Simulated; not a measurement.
**Sensitivity of the G0W0 gap of SiO2 (P2_1)**

A base run on SiO2 (P2_1), then changed inputs.

Main program and level: unnamed code; G0W0 on LDA, plane waves, PAW; PAW set soft_1.

## (1) Starting point

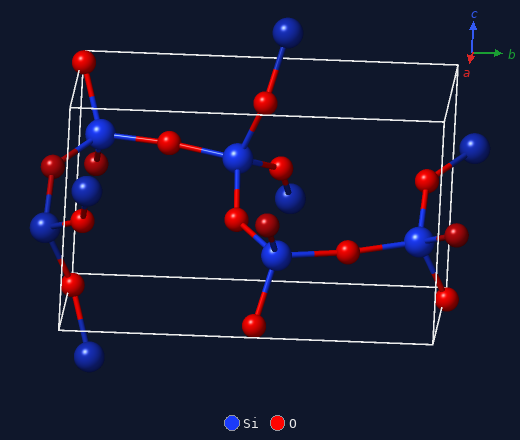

Start, viewed slightly off an axis; silicon blue, oxygen red. Some periodic images of atoms are drawn too.

The cell and positions are those that the Materials Project relaxed with its own functionals (PBE, PBE+U or r2SCAN), kept fixed.

## (2) The base run: 4×2×4 mesh, 452 empty bands, screening to 108 eV, PAW set soft_1 files

Now the one-shot GW correction: screening in the RPA, then the self-energy of the levels asked for. This step takes PAW set soft_1 files.

Input file input.yaml:

```yaml
crystal:
  lattice:
    - [4.9307837218, 0.0, 0.0]
    - [0.0, 8.17971366, 0.0]
    - [-2.3780493166, 0.0, 4.4040313598]
  atoms:
    - { symbol: Si, position: [0.58146214, 0.9377826, 0.34949101] }
    - { symbol: Si, position: [0.74575334, 0.56365971, 0.3062191] }
    - { symbol: Si, position: [0.41853786, 0.4377826, 0.65050899] }
    - { symbol: Si, position: [0.25424666, 0.06365971, 0.6937809] }
    - { symbol: O, position: [0.45117988, 0.94626616, 0.59021594] }
    - { symbol: O, position: [0.65077594, 0.75068899, 0.3094447] }
    - { symbol: O, position: [0.10910545, 0.54541515, 0.53409971] }
    - { symbol: O, position: [0.67750332, 0.51128639, 0.96943849] }
    - { symbol: O, position: [0.54882012, 0.44626616, 0.40978406] }
    - { symbol: O, position: [0.34922406, 0.25068899, 0.6905553] }
    - { symbol: O, position: [0.89089455, 0.04541515, 0.46590029] }
    - { symbol: O, position: [0.32249668, 0.01128639, 0.03056151] }
kpoints:
  mp_grid: { grid: [4, 2, 4] }
hamiltonian:
  xc: lda
  pseudopotentials: { kind: paw, paw: { folder: soft_1 }, xc_functional: pbe }
scf:
  occupations: { method: fixed }
gw:
  n_empty_bands: 452
  ecut_chi: 108
  qp_bands: [v4, c4]
  qp_kpoints: band_edges
  screening: { model: contour_deformation }
```

Started as:

```sh
dft run input.yaml --threads 3 --pin off --max-ram 92160MiB --backend cuda --events-out ev --progress --plain --runs-dir out --devices 1 --max-vram 13GiB
```

Numbers of over 12 decimals in the logs are rounded to 6 here.

What it wrote:

```text
GPUs: using 1 of 1 available (devices: 1).
Engine: dft, x86_64-unknown-linux-gnu
Pseudopotentials: kind: paw
Pseudopotential: Si, paw, valence charge 4, recommended cutoff 420 eV (normal), soft_1/Si.paw
Pseudopotential: O, paw, valence charge 6, recommended cutoff 420 eV (normal), soft_1/O.paw
Functional definition: SPW92
  exchange = slater_x
  correlation = pw_c
device memory: the entry about to start is reckoned to put 2.2 GiB on a device that reports 48.2 GiB free (of which the cap on the GPU budget leaves the run 13.0 GiB)
GPU FFT provider: cuFFT
GPU libraries: cuBLAS 13.8.2, cuFFT 12.4.0, cuSOLVER 12.3.4
Crystal: 12 atoms, lattice volume = 177.625 Å³
Basis set: ecut = 420 eV, 3479 PW (Γ)
Bands: 44, of which v1, the nominal top of the filled ones, is band 32 counted from 1 (31 counted from 0)
Symmetry: 2 space group operations
Space group: P21 (ITA 4), of the structure as read, at distance tolerance 5.6e-5 Å
k-points: 20 of 32
Non-local potential: Si, projectors of the file, l = 0: 2, l = 1: 2, l = 2: 1
Non-local potential: O, projectors of the file, l = 0: 2, l = 1: 2, l = 2: 1
PAW form: soft (Blöchl's): semilocal exchange-correlation on the pseudo side does not see the compensation charge
PAW frozen core: Si, regenerated for the run's functional, and the local potential with it (the file was generated under x = pbe(κ = 0.804, μ = 0.219515), c = pbe(β = 0.066725))
PAW frozen core: O, regenerated for the run's functional, and the local potential with it (the file was generated under x = pbe(κ = 0.804, μ = 0.219515), c = pbe(β = 0.066725))
PAW one-centre angular grid: Si, 110 points (default); XC on 64 Gauss nodes
PAW one-centre angular grid: O, 110 points (default); XC on 64 Gauss nodes
Initial density: superposition of atomic densities (chi_scale 0.1, normalization cell, long waves kept (reshape's long-wave potential 0.01 eV rms))
Initial wavefunctions: pseudopotential atomic-orbital guess
GPU buffer pool allocated for 77760 grid points (all kernels)
GPU transforms: local potential and band sums: pruned to the plane-wave sphere, on 36×60×36
Functional: x = slater, c = lda
SCF iter   1: F=—  HF=-6897.408854 eV  |F-HF|=—  |Δ(HF+E_count)|=         —  Δρ=1.17e-1  dr2=2.20e1  ethr=3.10e-3  ⟨swp⟩=4.8  Hψ=3613  notcnv=0  defer=190
preconditioner: auto → Resta (q_TF=auto, 2.301 Å⁻¹)  ε∞=2.6  [insulator: Δε(μ)=7.239 eV  Ē_g=17.864 eV  n_scr=34 (ndim 8)  ℏωp=22.3 eV  f_vac=0.128  ε∞_Penn≈2.6]
SCF iter   2: F=—  HF=-6891.100817 eV  |F-HF|=—  |Δ(HF+E_count)|=    6.31e0  Δρ=4.07e-2  dr2=1.20e0  ethr=3.10e-3  ⟨swp⟩=4.2  Hψ=2467  notcnv=0  defer=186
SCF iter   3: F=—  HF=-6890.839837 eV  |F-HF|=—  |Δ(HF+E_count)|=   2.61e-1  Δρ=1.87e-2  dr2=3.68e-1  ethr=1.87e-3  ⟨swp⟩=2.0  Hψ=840  notcnv=0  defer=199
[...]
NSCF: frozen V_eff on 1 k-points
device memory: the entry about to start is reckoned to put 0.8 GiB on a device that reports 45.6 GiB free (of which the cap on the GPU budget leaves the run 13.0 GiB)
NSCF: frozen V_eff on 1 k-points
SCF converged after 10 iterations
Free energy (F): -6890.758607 eV
Harris-Foulkes:  -6890.758607 eV  (|F-HF|=2.78e-9)
Internal energy: -6890.758607 eV  (E = F + TS)
E sigma→0 (E₀):  -6890.758607 eV
Fermi energy:    0.723056 eV
--- Per-component energies (eV) ---
  E_band       = -390.818683
  E_kinetic    = 1546.532919
  E_local      = -4634.186696  (includes V_loc(G=0)·N_el)
  E_nonlocal   = 528.967586
  E_hartree    = 1732.536191
  E_xc         = -789.547735
  E_vxc        = -919.775222  (∫ρ·V_xc dr)
  E_paw        = -3165.170951  (= ΣΔE_a)
  E_vpaw       = -377.435128  (= ΣTr[D̂ρ^β])
  E_aug_tail   = 0.006864  (compensation charges beyond the density's cutoff)
  E_ewald      = -2111.009480
  E_core_change = 1.112695  (= ΣΔE_core)
  E_smearing   = -0.000000  (= −TS)
  E_closure    = -0.000000  (closes the sum)
  Σ components = -6890.758607   (vs F -6890.758607, Δ=0.00e0)
--- Band table (eV; the first three rows and the last of 20) ---
  k-point 0: bands = [... 28 lower, 0.1400, 0.3668, 0.5836, 0.7231, 6.2336, 8.5970, 9.1437, 9.5894, ... 8 higher]
  k-point 1: bands = [... 28 lower, -0.0101, 0.2522, 0.3971, 0.7220, 7.0127, 9.1060, 9.2929, 9.6868, ... 8 higher]
  k-point 2: bands = [... 28 lower, -0.1134, -0.0206, 0.1695, 0.7211, 8.5412, 8.8338, 9.5710, 9.7201, ... 8 higher]
  k-point 19: bands = [... 28 lower, 0.0847, 0.0847, 0.3837, 0.3837, 8.9359, 8.9359, 9.4016, 9.4016, ... 8 higher]
--- G₀W₀: contour deformation, 5 samples at zero and on the imaginary axis and 2 off it, 32 q-points, 452 empty bands' worth ---
  eigenvalues of the whole cell's RPA ε∞ on this k-mesh (on a slab, of 1 + 4πα/V) = 2.1873, 2.1907, 2.1954; static W/v taken at q = 0 is 0.456329
  gw.qp_kpoints: band_edges: 20 of 20 stored k-points solved, in 1 pass; an edge of the gap read off the rows below is read off those points alone
    ik  band        ε_KS         Σx   Σc(E_QP)       V_xc       Z   E_QP_lin       E_QP  E_QP is
     0    29      0.1400   -26.4978     4.2326   -20.6027  0.8046    -1.5470    -1.5225  root
     0    30      0.3668   -26.2670     4.1717   -20.4565  0.8058    -1.2955    -1.2720  root
     0    31      0.5836   -26.6684     4.1806   -20.8885  0.8061    -1.0374    -1.0156  root
     0    32      0.7231   -26.7515     4.1824   -20.9938  0.8060    -0.8732    -0.8522  root
     0    33      6.2336    -6.2498    -3.1273   -10.8157  0.8751     7.6831     7.6722  root
     0    34      8.5970    -8.1090    -3.6900   -13.7092  0.8576    10.5308    10.5072  root
     0    35      9.1437    -5.3933    -3.0876   -10.0347  0.8700    10.7125    10.6975  root
     0    36      9.5894    -6.0156    -3.8479   -11.8351  0.8607    11.5868    11.5610  root
[...]
19    33      8.9359    -7.1104    -3.4837   -12.3895  0.8616    10.7521    10.7313  root
    19    34      8.9359    -7.1104    -3.4837   -12.3895  0.8616    10.7521    10.7313  root
    19    35      9.4016    -6.8595    -3.3499   -11.9954  0.8612    11.2086    11.1876  root
    19    36      9.4016    -6.8595    -3.3499   -11.9954  0.8612    11.2086    11.1876  root
```

The job ended after 44 s (1 × NVIDIA H100 80GB HBM3 (shared by 6 runs) with 3 threads of AMD EPYC 7R13 (Zen 3), shared host; peak memory 2.3 GiB).

This step gave:

```
bands summed                                 : 484
RPA ε∞ on this mesh (eigenvalues)            : 2.187, 2.191, 2.195
plane waves in the screening matrix          : 447
q-points in the mesh                         : 32
G0W0 gap on the mesh                         : 8.524 eV
k of the valence top                         : 0, 0, 0.25
k of the conduction bottom                   : 0, 0, 0
starting gap on the mesh                     : 5.511 eV
Z at the valence top                         : 0.8060
Z at the conduction bottom                   : 0.8751
least direct G0W0 gap on the computed points : 8.524 eV
```

The gap on the mesh goes from 5.51 eV to 8.52 eV, a correction of +3.01 eV. Between the two edge states, bare exchange in place of the xc potential would open the gap by 10.33 eV, and correlation takes back 7.31 eV.

## (3) Variant: coarser q mesh

input.yaml, as its differences from that of step 2:

```diff
@@ -26,4 +26,4 @@
 gw:
-  n_empty_bands: 452
-  ecut_chi: 108
+  n_empty_bands: 403
+  ecut_chi: 100
   qp_bands: [v4, c4]
@@ -31 +31,2 @@
   screening: { model: contour_deformation }
+  q_mesh: [2, 1, 2]
```

What it wrote:

```text
GPUs: using 1 of 1 available (devices: 1).
[...]
GPU FFT provider: cuFFT
GPU libraries: cuBLAS 13.8.2, cuFFT 12.4.0, cuSOLVER 12.3.4
Crystal: 12 atoms, lattice volume = 177.625 Å³
Basis set: ecut = 420 eV, 3479 PW (Γ)
Bands: 44, of which v1, the nominal top of the filled ones, is band 32 counted from 1 (31 counted from 0)
[... 1 set-up line as in the run before ...]
[...]
k-points: 20 of 32
[...]
GPU buffer pool allocated for 77760 grid points (all kernels)
[...]
SCF iter   1: F=—  HF=-6897.408854 eV  |F-HF|=—  |Δ(HF+E_count)|=         —  Δρ=1.17e-1  dr2=2.20e1  ethr=3.10e-3  ⟨swp⟩=4.8  Hψ=3613  notcnv=0  defer=190
[...]
SCF iter  10: F=-6890.758607 eV  HF=-6890.758607 eV  |F-HF|=2.78e-9  |Δ(HF+E_count)|=   1.02e-8  Δρ=2.40e-6  dr2=8.02e-9  ethr=1.56e-10  ⟨swp⟩=3.0  Hψ=2021  notcnv=0
SCF 1 converged in 10 iterations: F = -6890.758607 eV  dr2 = 8.02e-9
[...]
NSCF: frozen V_eff on 20 k-points, pencils in batches of 32, up to order 176
[...]
NSCF: frozen V_eff on 20 k-points
G₀W₀ screening: q 1/4
[... further progress lines ...]
[...]
SCF converged after 10 iterations
Free energy (F): -6890.758607 eV
[...]
Internal energy: -6890.758607 eV  (E = F + TS)
E sigma→0 (E₀):  -6890.758607 eV
Fermi energy:    0.723056 eV
[...]
--- Band table (eV; the first three rows and the last of 20) ---
  k-point 0: bands = [... 28 lower, 0.1400, 0.3668, 0.5836, 0.7231, 6.2336, 8.5970, 9.1437, 9.5894, ... 8 higher]
  k-point 1: bands = [... 28 lower, -0.0101, 0.2522, 0.3971, 0.7220, 7.0127, 9.1060, 9.2929, 9.6868, ... 8 higher]
  k-point 2: bands = [... 28 lower, -0.1134, -0.0206, 0.1695, 0.7211, 8.5412, 8.8338, 9.5710, 9.7201, ... 8 higher]
  k-point 19: bands = [... 28 lower, 0.0847, 0.0847, 0.3837, 0.3837, 8.9359, 8.9359, 9.4016, 9.4016, ... 8 higher]
[...]
bands read: the sum over 435 bands ends inside a degenerate multiplet in 10 slots, whose members it reads at an even weight; the widest, k=3: bands 435 to 436 (counted from 1) at 1/2 each
[...]
0    29      0.1400   -26.5771     4.3119   -20.6027  0.8045    -1.5473    -1.5224  root
     0    30      0.3668   -26.3407     4.2474   -20.4565  0.8058    -1.2937    -1.2699  root
     0    31      0.5836   -26.7601     4.2709   -20.8885  0.8058    -1.0393    -1.0170  root
     0    32      0.7231   -26.8551     4.2793   -20.9938  0.8056    -0.8806    -0.8589  root
     0    33      6.2336    -6.1257    -3.2230   -10.8157  0.8721     7.7130     7.7007  root
     0    34      8.5970    -8.0253    -3.7353   -13.7092  0.8562    10.5714    10.5456  root
     0    35      9.1437    -5.3603    -3.1188   -10.0347  0.8684    10.7148    10.6992  root
     0    36      9.5894    -5.9489    -3.8852   -11.8351  0.8589    11.6183    11.5904  root
[...]
19    33      8.9359    -7.0541    -3.5207   -12.3895  0.8601    10.7727    10.7505  root
    19    34      8.9359    -7.0541    -3.5207   -12.3895  0.8601    10.7727    10.7505  root
    19    35      9.4016    -6.8261    -3.3703   -11.9954  0.8601    11.2227    11.2007  root
    19    36      9.4016    -6.8261    -3.3703   -11.9954  0.8601    11.2227    11.2007  root
```

It took 28 s on 1 × NVIDIA H100 80GB HBM3 (shared by 6 runs) with 3 threads; peak memory 1.8 GiB.

Against the base:

| setting | base | variant |
| --- | --- | --- |
| empty bands | 452 | 403 |
| screening cutoff (eV) | 108 | 100 |
| q mesh | - | [2, 1, 2] |

| quantity | variant | base |
| --- | --- | --- |
| starting gap on the mesh | 5.511 | 5.511 |
| G0W0 gap on the mesh | 8.558 | 8.524 |
| least direct G0W0 gap on the computed points | 8.560 | 8.524 |
| Z at the valence top | 0.806 | 0.806 |
| Z at the conduction bottom | 0.872 | 0.875 |

## (4) Variant: norm-conserving files, smooth pair densities

This step: G0W0 on LDA, plane waves, norm-conserving pseudopotentials.

input.yaml, as its differences from that of step 3:

```diff
@@ -22,3 +22,3 @@
   xc: lda
-  pseudopotentials: { kind: paw, paw: { folder: soft_1 }, xc_functional: pbe }
+  pseudopotentials: { kind: nc }
 scf:
@@ -26,4 +26,4 @@
 gw:
-  n_empty_bands: 403
-  ecut_chi: 100
+  n_empty_bands: 288
+  ecut_chi: 80
   qp_bands: [v4, c4]
@@ -31,2 +31,2 @@
   screening: { model: contour_deformation }
-  q_mesh: [2, 1, 2]
+  pair_densities: pseudo
```

What it wrote:

```text
GPUs: using 1 of 1 available (devices: 1).
[...]
GPU FFT provider: cuFFT
GPU libraries: cuBLAS 13.8.2, cuFFT 12.4.0, cuSOLVER 12.3.4
Crystal: 12 atoms, lattice volume = 177.625 Å³
Basis set: ecut = 1142.878222 eV, 15583 PW (Γ)
Bands: 44, of which v1, the nominal top of the filled ones, is band 32 counted from 1 (31 counted from 0)
[... 1 set-up line as in the run before ...]
[...]
k-points: 20 of 32
[...]
GPU buffer pool allocated for 345600 grid points (all kernels)
[...]
SCF iter   1: F=—  HF=-4082.591812 eV  |F-HF|=—  |Δ(HF+E_count)|=         —  Δρ=1.25e-1  dr2=2.42e1  ethr=3.10e-3  ⟨swp⟩=4.8  Hψ=3696  notcnv=0  defer=181
[...]
SCF iter   9: F=-4074.725704 eV  HF=-4074.725704 eV  |F-HF|=2.44e-8  |Δ(HF+E_count)|=   1.07e-6  Δρ=4.72e-6  dr2=2.98e-8  ethr=1.56e-10  ⟨swp⟩=15.8  Hψ=5394  notcnv=0
SCF 1 converged in 9 iterations: F = -4074.725704 eV  dr2 = 2.98e-8
[...]
G₀W₀ screening: q 1/20
[... further progress lines ...]
[...]
SCF converged after 9 iterations
Free energy (F): -4074.725704 eV
[...]
Internal energy: -4074.725704 eV  (E = F + TS)
E sigma→0 (E₀):  -4074.725704 eV
Fermi energy:    0.728356 eV
[...]
--- Band table (eV; the first three rows and the last of 20) ---
  k-point 0: bands = [... 28 lower, 0.1494, 0.3751, 0.5902, 0.7284, 6.2830, 8.6318, 9.1708, 9.6058, ... 8 higher]
  k-point 1: bands = [... 28 lower, -0.0043, 0.2574, 0.4024, 0.7273, 7.0555, 9.1350, 9.3185, 9.7076, ... 8 higher]
  k-point 2: bands = [... 28 lower, -0.1109, -0.0150, 0.1703, 0.7264, 8.5768, 8.8611, 9.5940, 9.7438, ... 8 higher]
  k-point 19: bands = [... 28 lower, 0.0860, 0.0860, 0.3888, 0.3888, 8.9675, 8.9675, 9.4249, 9.4249, ... 8 higher]
[...]
0    29      0.1494   -25.5373     4.4163   -19.3130  0.8082    -1.6882    -1.6586  root
     0    30      0.3751   -25.3831     4.3510   -19.2590  0.8096    -1.4259    -1.3979  root
     0    31      0.5902   -25.7915     4.3660   -19.6914  0.8102    -1.1698    -1.1438  root
     0    32      0.7284   -25.8948     4.3680   -19.8218  0.8101    -1.0016    -0.9766  root
     0    33      6.2830    -5.2865    -3.1160    -9.6926  0.8760     7.5819     7.5731  root
     0    34      8.6318    -6.6429    -3.6213   -11.9694  0.8587    10.3558    10.3369  root
     0    35      9.1708    -4.7502    -3.0143    -9.2331  0.8711    10.6528    10.6394  root
     0    36      9.6058    -4.8615    -3.7250   -10.3559  0.8611    11.3959    11.3752  root
[...]
19    33      8.9675    -5.9213    -3.4073   -10.9573  0.8628    10.6132    10.5961  root
    19    34      8.9675    -5.9213    -3.4073   -10.9573  0.8628    10.6132    10.5961  root
    19    35      9.4249    -5.8204    -3.2653   -10.7383  0.8626    11.0955    11.0775  root
    19    36      9.4249    -5.8204    -3.2653   -10.7383  0.8626    11.0955    11.0775  root
```

Wall time 91 s (1 × NVIDIA H100 80GB HBM3 (shared by 6 runs) with 3 threads); peak memory 3.1 GiB.

The G0W0 gap on the mesh is 8.550 eV.

Against the base:

| setting | base | variant |
| --- | --- | --- |
| files | PAW set soft_1 | norm-conserving |
| empty bands | 452 | 288 |
| screening cutoff (eV) | 108 | 80 |
| pair densities | - | pseudo |

```
                                    quantity  variant   base
                    starting gap on the mesh    5.555  5.511
                        G0W0 gap on the mesh    8.550  8.524
least direct G0W0 gap on the computed points    8.550  8.524
                        Z at the valence top    0.810  0.806
                  Z at the conduction bottom    0.876  0.875
```

## (5) Outcome

```
base                                         : 8.52 eV, 44 s
coarser q mesh                               : 8.56 eV, 28 s
norm-conserving files, smooth pair densities : 8.55 eV, 91 s
```

In words: Coarser q mesh: the gap moves by +0.03 eV; such settings are too crude to quote. The variant differs from the base in empty bands, screening cutoff and q mesh together, so the change can't be laid to one of them. Norm-conserving files, smooth pair densities: the gap moves by +0.03 eV and the time by a factor of 2.0 (the plane-wave cutoff goes from 420 to 1142.88 eV). The variant differs from the base in files, empty bands, screening cutoff and pair densities together, so the change can't be laid to one of them. All runs here use a coarse mesh and modest cutoffs; they test settings and are not final values. The 4×2×4 mesh is coarse for this cell (its supercell is 16 Å along the shortest edge). The RPA ε∞ on it, from the LDA start, is 2.19 and 2.20; such meshes misread the long-range screening, most where the gap is narrow.

[Paths, hosts, dates, memory and timing lines, banners, echoed tables and standing remarks are left out of the program output.]

[Logs are printed without paths, hosts, clocks, repeated set-up lines and the standing remarks that a program may print on its own settings, such as how far it seeks lower states.]

[Runs of the session that timed out or met a known fault of the program may be left out.]

[Cells called generated may have been cut or substituted from an entry of the Crystallography Open Database or the Materials Project.]

[Hosts, paths, dates, database ids (printed as entryN), source tags and the programs' standing remarks are cut or masked in the printed files.]
